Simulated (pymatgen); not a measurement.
# NiS₂ seen with X-rays and with neutrons

Vaesite (NiS₂), cubic, space group Pa3̄ (No. 205), a = 5.687 Å. Both patterns were computed from this one structure by kinematic theory, for Co Kα₁ radiation (1.7890 Å) and neutrons of 2.41 Å (nuclear scattering alone). The axis Q = 4π sin θ/λ doesn’t depend on the wavelength, so lines of the same planes stand at the same place.

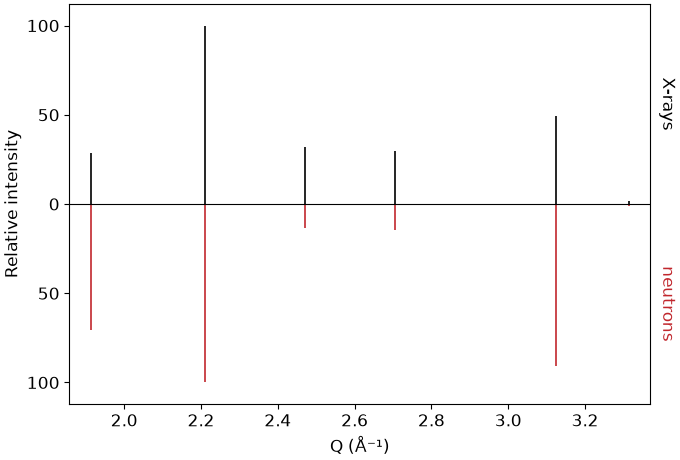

(200), at d = 2.844 Å, is the strongest line with both in the range shown. (220) goes from 49 % with X-rays to 91 % with neutrons. X-rays scatter from electrons, so Ni with 28 of them outweighs S with 16, and the atoms' scattering falls off towards high Q. Neutrons scatter from nuclei, without such a fall-off, and with scattering lengths that have nothing to do with the number of electrons: 10.3 fm for Ni and 2.8 fm for S. The X-ray pattern was computed with the atoms at rest, the neutron pattern with a B factor of 0.4 Å². Both patterns are scaled to their strongest line in the range shown; lines under about 0.5 % are missing.

What the underlying runs cost (pymatgen, NiS2), all on 1 thread of Arm Neoverse V1, shared host:

| run | wall time |
| --- | --- |
| X-ray powder pattern | 1.5 s |
| neutron powder pattern | 1.5 s |
